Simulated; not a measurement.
# CeAs2Rh2: parallel and opposed starts, part 2 of 3

A self-consistent run ends on one state, which hangs on the start. Several orders of CeAs2Rh2 are therefore started and their energies compared.

Plane-wave spin-polarised DFT; first run at PBE with U = 6 eV on Ce f; each input names its own settings.

So far, largest site moment (μB): step 2 (order 1, typed as ferro ++) 0.997.

In doubt: a part-filled 4f shell, where there is one, can sit in one of many states, so energies may not be the lowest and differences between runs may mislead.

### Step 3. Run 2 (antiferro +−)

Level of this step: PBE with U = 6 eV on Ce f; plane-wave spin-polarised DFT, collinear, default PAW files, self-consistent single point.

Now an order with opposed moments, at the same cutoff and smearing.

To compare like with like, the orbital state of the lowest run so far is carried over.

input.yaml

```yaml
crystal:
  lattice:
    - [4.29569885, 0.0, 0.0]
    - [0.0, 4.29569885, 0.0]
    - [0.0, 0.0, 9.87584478]
  atoms:
    - { symbol: Ce, position: [0.0, 0.5, 0.25413435], spin: 1.0 }
    - { symbol: Ce, position: [0.5, 0.0, 0.74586565], spin: -1.0 }
    - { symbol: As, position: [0.0, 0.0, 0.5] }
    - { symbol: As, position: [0.5, 0.5, 0.5] }
    - { symbol: As, position: [0.0, 0.5, 0.86323945] }
    - { symbol: As, position: [0.5, 0.0, 0.13676055] }
    - { symbol: Rh, position: [0.0, 0.0, 0.0] }
    - { symbol: Rh, position: [0.5, 0.5, 0.0] }
    - { symbol: Rh, position: [0.0, 0.5, 0.61828151] }
    - { symbol: Rh, position: [0.5, 0.0, 0.38171849] }
magnetization:
  spin_polarized: true
kpoints:
  mp_grid: { grid: [10, 10, 6] }
hamiltonian:
  xc: pbe
  hubbard:
    occupation_matrices:
      a0_more:
        matrix:
          - [0.0077, 0.0, 0.0, 0.0003, 0.0, 0.0, 0.0]
          - [0.0, 0.6327, 0.0, 0.0, 0.0, 0.4752, 0.0]
          - [0.0, 0.0, 0.0055, 0.0, 0.0, 0.0, -0.0013]
          - [0.0003, 0.0, 0.0, 0.0093, 0.0, 0.0, 0.0]
          - [0.0, 0.0, 0.0, 0.0, 0.0071, 0.0, 0.0]
          - [0.0, 0.4752, 0.0, 0.0, 0.0, 0.3643, 0.0]
          - [0.0, 0.0, -0.0013, 0.0, 0.0, 0.0, 0.0059]
      a0_less:
        matrix:
          - [0.0072, 0.0, 0.0, 0.0, 0.0, 0.0, 0.0]
          - [0.0, 0.0044, 0.0, 0.0, 0.0, 0.0005, 0.0]
          - [0.0, 0.0, 0.0049, 0.0, 0.0, 0.0, -0.0011]
          - [0.0, 0.0, 0.0, 0.008, 0.0, 0.0, 0.0]
          - [0.0, 0.0, 0.0, 0.0, 0.0067, 0.0, 0.0]
          - [0.0, 0.0005, 0.0, 0.0, 0.0, 0.0052, 0.0]
          - [0.0, 0.0, -0.0011, 0.0, 0.0, 0.0, 0.0055]
      a1_more:
        matrix:
          - [0.0077, 0.0, 0.0, -0.0003, 0.0, 0.0, 0.0]
          - [0.0, 0.0055, 0.0, 0.0, 0.0, 0.0013, 0.0]
          - [0.0, 0.0, 0.6327, 0.0, 0.0, 0.0, -0.4752]
          - [-0.0003, 0.0, 0.0, 0.0093, 0.0, 0.0, 0.0]
          - [0.0, 0.0, 0.0, 0.0, 0.0071, 0.0, 0.0]
          - [0.0, 0.0013, 0.0, 0.0, 0.0, 0.0059, 0.0]
          - [0.0, 0.0, -0.4752, 0.0, 0.0, 0.0, 0.3643]
      a1_less:
        matrix:
          - [0.0072, 0.0, 0.0, 0.0, 0.0, 0.0, 0.0]
          - [0.0, 0.0049, 0.0, 0.0, 0.0, 0.0011, 0.0]
          - [0.0, 0.0, 0.0044, 0.0, 0.0, 0.0, -0.0005]
          - [0.0, 0.0, 0.0, 0.008, 0.0, 0.0, 0.0]
          - [0.0, 0.0, 0.0, 0.0, 0.0067, 0.0, 0.0]
          - [0.0, 0.0011, 0.0, 0.0, 0.0, 0.0055, 0.0]
          - [0.0, 0.0, -0.0005, 0.0, 0.0, 0.0, 0.0052]
    sites:
      - { site: 0, l: f, u_eff: 6.0, starting_ns: [{ spin: up, occupation_matrix: a0_more }, { spin: down, occupation_matrix: a0_less }] }
      - { site: 1, l: f, u_eff: 6.0, starting_ns: [{ spin: up, occupation_matrix: a1_less }, { spin: down, occupation_matrix: a1_more }] }
scf:
  occupations: { method: fermi_dirac, width: 0.05 }
  lower_state_search: "off"
checkpoint:
  write: ground.run
  compress: false
  write_wavefunctions: false
  write_every: 100000
```

Launch:

```
> dft run input.yaml --threads 8 --pin off --max-ram 15360MiB --backend cpu --events-out ev --progress --plain --runs-dir out
```

Numbers of over 12 decimals in the logs are rounded to 6 here.

What it wrote:

```text
Warning: crystal.symmetry: narrowed to the stabiliser of the occupation matrices — unitary ops 8 → 4, anti-unitary 8 → 4; lowered by the specified shells (site 0, l: f), (site 1, l: f); largest admitted image defect 4.4e-16, smallest excluded 6.3e-1 — at a splitting's scale: the group the occupation matrices' own texture admits
[...]
band count auto-derived: 95, from the close of a first SCF at 93 (N_el = 152.0; filled up to band 76; 93 by the electrons, moments and atoms)
[...]
Crystal: 10 atoms, lattice volume = 182.239 Å³
Basis set: ecut = 420 eV, 3497 PW (Γ)
Bands: 93, of which v1, the nominal top of the filled ones, is band 76 counted from 1 (75 counted from 0)
Symmetry: 4 space group operations
k-points: 144 of 600 (time reversal used)
[...]
Starting moments: Σ|m| = 2 μB on 2 of 10 sites
[...]
SCF iter   1: F=—  HF=-58200.524655 eV  |F-HF|=—  |Δ(HF+E_count)|=         —  Δρ=7.45e-2 (↑7.45e-2 ↓7.45e-2)  dr2=3.72e1  dr2_m=1.10e0  M=0.000 μB ∫|m|=2.111 μB  β_m=1.00  ethr=3.10e-3  ⟨swp⟩=6.4  Hψ=90613  notcnv=0  defer=1067
[...]
SCF iter   6: F=—  HF=-58194.884369 eV  |F-HF|=—  |Δ(HF+E_count)|=   9.37e-3  Δρ=2.14e-3 (↑2.14e-3 ↓2.14e-3)  dr2=3.85e-2  dr2_m=3.85e-4  M=-0.000 μB ∫|m|=2.198 μB  β_m=0.30  ethr=1.46e-4  ⟨swp⟩=2.9  Hψ=38005  notcnv=0  defer=2596
[...]
spin-set hold released at iteration 6 (site moments contracting): the magnetisation degrees of freedom join the quasi-Newton model from the next iteration; the mixer history was flushed
SCF iter   7: F=—  HF=-58194.892431 eV  |F-HF|=—  |Δ(HF+E_count)|=   8.06e-3  Δρ=1.33e-3 (↑1.33e-3 ↓1.33e-3)  dr2=1.03e-2  dr2_m=1.59e-4  M=-0.000 μB ∫|m|=2.198 μB  β_m=0.52  ethr=2.53e-5  ⟨swp⟩=2.1  Hψ=42346  notcnv=0  defer=2560
[...]
SCF iter  16: F=-58194.900304 eV  HF=-58194.900304 eV  |F-HF|=2.57e-8  |Δ(HF+E_count)|=   1.49e-7  Δρ=2.60e-6 (↑2.60e-6 ↓2.60e-6)  dr2=6.24e-8  dr2_m=2.60e-9  M=-0.000 μB ∫|m|=2.198 μB  ethr=2.23e-11  ⟨swp⟩=5.0  Hψ=85064  notcnv=0
SCF 1, on 93 bands, converged in 16 iterations: F = -58194.900304 eV; the run's SCF on all bands comes behind
[...]
The result of the SCF on 93 bands, without forces or a stress, told ahead of the SCF on all bands, whose result is the run's:
SCF converged after 16 iterations
Magnetization: -0.0000 μB (76.0000 up, 76.0000 down)
Absolute magnetization: 2.1628 μB (∫|ρ↑−ρ↓|, with the PAW one-centre terms)
[...]
Per-site moments (μB) at R_I (Å): [(0.998322, 1.337230), (-0.998322, 1.337230), (-9.660537084945137e-10, 1.008542), (1.1311202933589736e-9, 1.008542), (0.0038005, 0.997906), (-0.00380051, 0.997906), (-4.868503559805894e-8, 1.046600), (-3.8234109035245916e-8, 1.046600), (0.00756921, 0.997906), (-0.00756921, 0.997906)]
Free energy (F): -58194.900304 eV
[...]
Internal energy: -58194.845931 eV  (E = F + TS)
E sigma→0 (E₀):  -58194.873117 eV
Entropy (-TS):   -0.054372 eV (-5.437 meV/atom)
Fermi energy:    16.888485 eV
[...]
--- Specified on-site occupations, and those of the state reported ---
  electrons in the specified blocks: 2.1488 specified, 2.1485 found
  site 1 (l=f) ↓: largest change of an orbital's occupation 0.0002; electrons 1.0325 specified, 1.0324 found; spectral distance 0.0001
  site 0 (l=f) ↑: largest change of an orbital's occupation 0.0002; electrons 1.0325 specified, 1.0324 found; spectral distance 0.0001
[...]
--- Band table (eV; the first three rows and the last of 288) ---
  k-point 0 ↑: bands = [... 72 lower, 16.1530, 16.4902, 16.5967, 17.2690, 18.0944, 18.1736, 18.2572, 18.4912, ... 13 higher]
  k-point 1 ↑: bands = [... 72 lower, 16.0861, 16.4088, 16.5967, 17.3063, 18.1408, 18.1894, 18.2387, 18.3898, ... 13 higher]
  k-point 2 ↑: bands = [... 72 lower, 16.0134, 16.2525, 16.5967, 17.3692, 17.7580, 18.0997, 18.6001, 18.7240, ... 13 higher]
  k-point 143 ↓: bands = [... 72 lower, 15.1931, 15.3275, 15.3352, 15.5112, 15.5426, 16.9898, 16.9933, 19.7391, ... 13 higher]
Bands: 95, of which v1, the nominal top of the filled ones, is band 76 counted from 1 (75 counted from 0)
[...]
Starting moments: Σ|m| = 2 μB on 2 of 10 sites; this step starts from the density that it was given
iter 1 solved again at ethr=2.86e-7 eV; its pass at ethr=3.10e-3 eV (dr2=4.35e-4 eV) is discarded
SCF iter   1: F=—  HF=-58194.900304 eV  |F-HF|=—  |Δ(HF+E_count)|=         —  Δρ=2.62e-6 (↑2.62e-6 ↓2.62e-6)  dr2=6.02e-8  dr2_m=2.65e-9  M=-0.000 μB ∫|m|=2.198 μB  β_m=0.30  ethr=2.86e-7  ⟨swp⟩=4.0  Hψ=171642  notcnv=0
eigensolver tolerance schedule: the retry pair's looser diagonalisation over-reported the residual by 7228.00 of it (diagonalisation noise at 2.01 of the residual, at the tolerance the schedule requests for it); recorded, not acted on — ethr = c·dr2/N_el stays at c = 1.0e-1
[...]
SCF iter   2: F=-58194.900304 eV  HF=-58194.900304 eV  |F-HF|=2.24e-8  |Δ(HF+E_count)|=   7.35e-7  Δρ=1.72e-6 (↑1.72e-6 ↓1.72e-6)  dr2=8.82e-9  dr2_m=2.38e-9  M=-0.000 μB ∫|m|=2.198 μB  ethr=3.96e-11  ⟨swp⟩=9.0  Hψ=120548  notcnv=0
SCF 2 converged in 2 iterations: F = -58194.900304 eV  dr2 = 8.82e-9
SCF converged after 18 iterations (16 of them on 93 bands)
Magnetization: -0.0000 μB (76.0000 up, 76.0000 down)
Absolute magnetization: 2.1628 μB (∫|ρ↑−ρ↓|, with the PAW one-centre terms)
[...]
Per-site moments (μB) at R_I (Å): [(0.998322, 1.337230), (-0.998322, 1.337230), (4.801290233018612e-10, 1.008542), (8.328366281758846e-10, 1.008542), (0.00380045, 0.997906), (-0.00380045, 0.997906), (-3.720513534279092e-8, 1.046600), (-3.01200121678896e-8, 1.046600), (0.00756916, 0.997906), (-0.00756916, 0.997906)]
Free energy (F): -58194.900304 eV
[...]
Internal energy: -58194.845930 eV  (E = F + TS)
E sigma→0 (E₀):  -58194.873117 eV
Entropy (-TS):   -0.054373 eV (-5.437 meV/atom)
Fermi energy:    16.888474 eV
[...]
--- Specified on-site occupations, and those of the state reported ---
  electrons in the specified blocks: 2.1488 specified, 2.1485 found
[...]
--- Band table (eV; the first three rows and the last of 288) ---
  k-point 0 ↑: bands = [... 72 lower, 16.1530, 16.4902, 16.5967, 17.2690, 18.0944, 18.1736, 18.2572, 18.4912, ... 15 higher]
  k-point 1 ↑: bands = [... 72 lower, 16.0861, 16.4088, 16.5967, 17.3063, 18.1408, 18.1895, 18.2387, 18.3898, ... 15 higher]
  k-point 2 ↑: bands = [... 72 lower, 16.0134, 16.2525, 16.5967, 17.3692, 17.7580, 18.0997, 18.6001, 18.7240, ... 15 higher]
  k-point 143 ↓: bands = [... 72 lower, 15.1930, 15.3275, 15.3352, 15.5112, 15.5426, 16.9898, 16.9932, 19.7391, ... 15 higher]
Occupation matrices written to <dir>
```

It took 3 min on 8 threads of Arm Neoverse V2, shared host; peak memory 4.2 GiB.

Site moment by atom:

| atom | site moment (μB) |
| --- | --- |
| Ce1 | 0.998 |
| Ce2 | -0.998 |
| As3 | 0.000 |
| As4 | 0.000 |
| As5 | 0.004 |
| As6 | -0.004 |
| Rh7 | 0.000 |
| Rh8 | 0.000 |
| Rh9 | 0.008 |
| Rh10 | -0.008 |

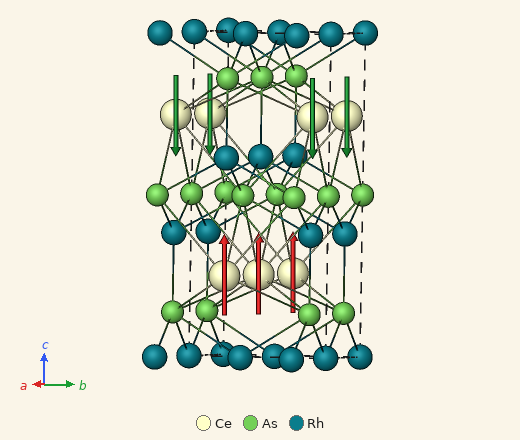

Site moment as arrows, the longest 0.998 μB. Up and down stand for the sign. Arrows give size and sign along the axis of quantisation, drawn up and down the page. The two directions have two colours. 2×1×1 cells are drawn. Some periodic images of atoms are drawn too.

The run ends antiferromagnetic, with moments up to 0.998 μB.

### Step 4. Order 3, typed as antiferro q=(1/2,1/2,0) +−+−

Wavevectors q are in fractions of the reciprocal vectors of the first cell as typed.

To compare like with like, the orbital state of the lowest run so far is carried over.

The cell is doubled to 20 atoms to hold this order.

input.yaml

```yaml
crystal:
  lattice:
    - [8.5913977, 0.0, 0.0]
    - [4.29569885, 4.29569885, 0.0]
    - [0.0, 0.0, 9.87584478]
  atoms:
    - { symbol: Ce, position: [0.75, 0.5, 0.25413435], spin: 1.0 }
    - { symbol: Ce, position: [0.25, 0.5, 0.25413435], spin: -1.0 }
    - { symbol: Ce, position: [0.25, 0.0, 0.74586565], spin: 1.0 }
    - { symbol: Ce, position: [0.75, 0.0, 0.74586565], spin: -1.0 }
    - { symbol: As, position: [0.0, 0.0, 0.5] }
    - { symbol: As, position: [0.5, 0.0, 0.5] }
    - { symbol: As, position: [0.0, 0.5, 0.5] }
    - { symbol: As, position: [0.5, 0.5, 0.5] }
    - { symbol: As, position: [0.75, 0.5, 0.86323945] }
    - { symbol: As, position: [0.25, 0.5, 0.86323945] }
    - { symbol: As, position: [0.25, 0.0, 0.13676055] }
    - { symbol: As, position: [0.75, 0.0, 0.13676055] }
    - { symbol: Rh, position: [0.0, 0.0, 0.0] }
    - { symbol: Rh, position: [0.5, 0.0, 0.0] }
    - { symbol: Rh, position: [0.0, 0.5, 0.0] }
    - { symbol: Rh, position: [0.5, 0.5, 0.0] }
    - { symbol: Rh, position: [0.75, 0.5, 0.61828151] }
    - { symbol: Rh, position: [0.25, 0.5, 0.61828151] }
    - { symbol: Rh, position: [0.25, 0.0, 0.38171849] }
    - { symbol: Rh, position: [0.75, 0.0, 0.38171849] }
magnetization:
  spin_polarized: true
kpoints:
  mp_grid: { grid: [5, 10, 6] }
hamiltonian:
  xc: pbe
  hubbard:
    occupation_matrices:
      a0_more:
        matrix:
          - [0.0077, 0.0, 0.0, 0.0003, 0.0, 0.0, 0.0]
          - [0.0, 0.6325, 0.0, 0.0, 0.0, 0.4752, 0.0]
          - [0.0, 0.0, 0.0055, 0.0, 0.0, 0.0, -0.0013]
          - [0.0003, 0.0, 0.0, 0.0093, 0.0, 0.0, 0.0]
          - [0.0, 0.0, 0.0, 0.0, 0.0071, 0.0, 0.0]
          - [0.0, 0.4752, 0.0, 0.0, 0.0, 0.3644, 0.0]
          - [0.0, 0.0, -0.0013, 0.0, 0.0, 0.0, 0.0059]
      a0_less:
        matrix:
          - [0.0072, 0.0, 0.0, 0.0, 0.0, 0.0, 0.0]
          - [0.0, 0.0044, 0.0, 0.0, 0.0, 0.0005, 0.0]
          - [0.0, 0.0, 0.0048, 0.0, 0.0, 0.0, -0.0011]
          - [0.0, 0.0, 0.0, 0.0081, 0.0, 0.0, 0.0]
          - [0.0, 0.0, 0.0, 0.0, 0.0067, 0.0, 0.0]
          - [0.0, 0.0005, 0.0, 0.0, 0.0, 0.0052, 0.0]
          - [0.0, 0.0, -0.0011, 0.0, 0.0, 0.0, 0.0055]
      a1_more:
        matrix:
          - [0.0077, 0.0, 0.0, -0.0003, 0.0, 0.0, 0.0]
          - [0.0, 0.0055, 0.0, 0.0, 0.0, 0.0013, 0.0]
          - [0.0, 0.0, 0.6325, 0.0, 0.0, 0.0, -0.4752]
          - [-0.0003, 0.0, 0.0, 0.0093, 0.0, 0.0, 0.0]
          - [0.0, 0.0, 0.0, 0.0, 0.0071, 0.0, 0.0]
          - [0.0, 0.0013, 0.0, 0.0, 0.0, 0.0059, 0.0]
          - [0.0, 0.0, -0.4752, 0.0, 0.0, 0.0, 0.3644]
      a1_less:
        matrix:
          - [0.0072, 0.0, 0.0, 0.0, 0.0, 0.0, 0.0]
          - [0.0, 0.0048, 0.0, 0.0, 0.0, 0.0011, 0.0]
          - [0.0, 0.0, 0.0044, 0.0, 0.0, 0.0, -0.0005]
          - [0.0, 0.0, 0.0, 0.0081, 0.0, 0.0, 0.0]
          - [0.0, 0.0, 0.0, 0.0, 0.0067, 0.0, 0.0]
          - [0.0, 0.0011, 0.0, 0.0, 0.0, 0.0055, 0.0]
          - [0.0, 0.0, -0.0005, 0.0, 0.0, 0.0, 0.0052]
    sites:
      - { site: 0, l: f, u_eff: 6.0, starting_ns: [{ spin: up, occupation_matrix: a0_more }, { spin: down, occupation_matrix: a0_less }] }
      - { site: 1, l: f, u_eff: 6.0, starting_ns: [{ spin: up, occupation_matrix: a0_less }, { spin: down, occupation_matrix: a0_more }] }
      - { site: 2, l: f, u_eff: 6.0, starting_ns: [{ spin: up, occupation_matrix: a1_more }, { spin: down, occupation_matrix: a1_less }] }
      - { site: 3, l: f, u_eff: 6.0, starting_ns: [{ spin: up, occupation_matrix: a1_less }, { spin: down, occupation_matrix: a1_more }] }
scf:
  occupations: { method: fermi_dirac, width: 0.05 }
  lower_state_search: "off"
checkpoint:
  write: ground.run
  compress: false
  write_wavefunctions: false
  write_every: 100000
```

What it wrote:

```text
[...]
Crystal: 20 atoms, lattice volume = 364.478 Å³
Basis set: ecut = 420 eV, 7077 PW (Γ)
Bands: 185, of which v1, the nominal top of the filled ones, is band 152 counted from 1 (151 counted from 0)
Symmetry: 4 space group operations
k-points: 72 of 300 (time reversal used)
[...]
Starting moments: Σ|m| = 4 μB on 4 of 20 sites
[...]
k-point 1 ↑: bands = [... 148 lower, 16.0846, 16.0851, 16.4089, 16.5967, 17.0002, 17.0037, 17.3063, 18.1482, ... 32 higher]
  k-point 2 ↑: bands = [... 148 lower, 15.9582, 16.0136, 16.2526, 16.5967, 16.9933, 16.9968, 17.3695, 17.7581, ... 32 higher]
  k-point 71 ↓: bands = [... 148 lower, 16.4172, 16.4172, 16.5782, 16.5782, 16.9323, 16.9323, 17.0553, 17.0553, ... 32 higher]
Occupation matrices written to <dir>
[key lines of the parts left out:]
SCF converged after 21 iterations (19 of them on 185 bands)
Magnetization: 0.0000 μB (152.0000 up, 152.0000 down)
Free energy (F): -116389.800729 eV
Fermi energy:    16.888898 eV
```

Run time: 4.4 min. Hardware: 8 threads; peak memory 7.9 GiB.

Site moment by atom:

| atom | site moment (μB) |
| --- | --- |
| Ce1 | 0.998 |
| Ce2 | -0.998 |
| Ce3 | 0.998 |
| Ce4 | -0.998 |
| As5 | 0.000 |
| As6 | 0.000 |
| As7 | 0.000 |
| As8 | 0.000 |
| As9 | -0.001 |
| As10 | 0.001 |
| As11 | -0.001 |
| As12 | 0.001 |
| Rh13 | 0.000 |
| Rh14 | 0.000 |
| Rh15 | 0.000 |
| Rh16 | 0.000 |
| Rh17 | -0.005 |
| Rh18 | 0.005 |
| Rh19 | -0.005 |
| Rh20 | 0.005 |

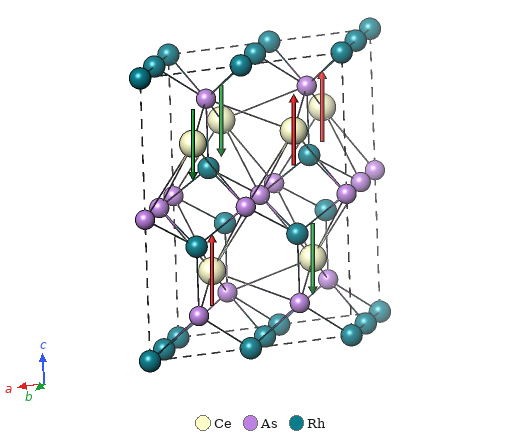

Site moment as arrows, the longest 0.998 μB. Up and down stand for the sign. Arrows give size and sign along the axis of quantisation, drawn up and down the page. The two directions have two colours. Bonds to atoms that aren't drawn are left out. Some periodic images of atoms are drawn too.

The run ends antiferromagnetic, with moments up to 0.998 μB.

(Continued in part 3 of 3.)

[Logs and program files are shortened in this print: banners, set-up blocks, solver, clock and traceback lines can be left out without a mark of their own.]

[Logs are printed without paths, hosts, clocks, repeated set-up lines and the standing remarks that a program may print on its own settings, such as how far it seeks lower states.]

[Hosts, paths, dates, database ids (printed as entryN), source tags and the programs' standing remarks are cut or masked in the printed files.]

[Where a cell is said to come from a database of computed structures, the database is the Materials Project.]
